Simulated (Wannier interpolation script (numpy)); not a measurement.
# Spin Hall conductivity of AlRu

AlRu (space group Pm3̄m, No. 221), with a = 2.992 Å. Bands with spin–orbit coupling from PBE in Quantum ESPRESSO were turned into Wannier functions on 5 × 5 × 5 k-points and interpolated to 105 × 105 × 105 for the sum, with Fermi occupations at 300 K. Here σ^z_xy means spin along z carried along x by a field along y, in units of (ħ/e) S/cm; papers that use ħ/2e print twice the number. In this cubic crystal one number holds for every such set of perpendicular axes, up to the sign.

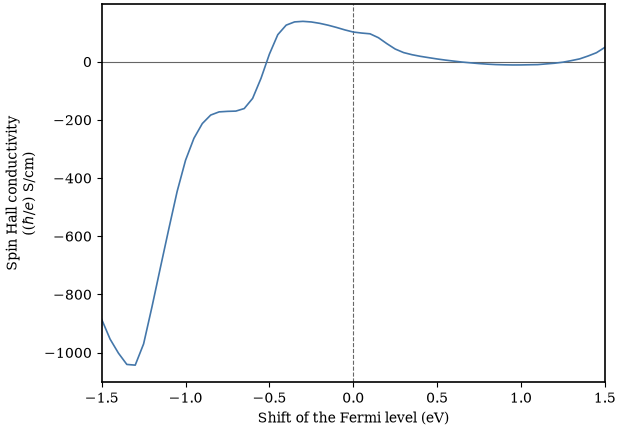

The spin Hall conductivity of the neutral crystal, at zero shift, is 102 (ħ/e) S/cm. Within 0.1 eV to either side it lies between 96 and 118 (ħ/e) S/cm. The curve lies farthest from zero at −1.30 eV, with −1040 (ħ/e) S/cm. Other potentials or Wannier functions can move such values by a tenth or more. Small kinks in the curve can come from the finite mesh. The shift moves the filling alone; the bands stay those of the pure crystal. The sum holds the intrinsic contribution only, without scattering.

Unless a measurement is named, the values are calculated.

Measured cost of this study's runs, whether or not they are used above (PBE, spin-orbit, AlRu, 2 atoms, cutoff 966 eV), on shared hosts:

| program | run | k-mesh | hardware | wall time |
| --- | --- | --- | --- | --- |
| Quantum ESPRESSO's pw.x | SCF | 7×7×7 | 8 MPI ranks of Arm Neoverse V2 | 4.3 s |
| Quantum ESPRESSO's pw.x | states at fixed density | 5×5×5 | 8 MPI ranks of Arm Neoverse V2 | 39 s |
| Wannier interpolation script | sums over meshes up to 105×105×105 | 5×5×5 | 8 threads of Arm Neoverse V2 | 19 s |

Each time is that of one step. Some steps read the files of earlier runs, which need not all be listed here.
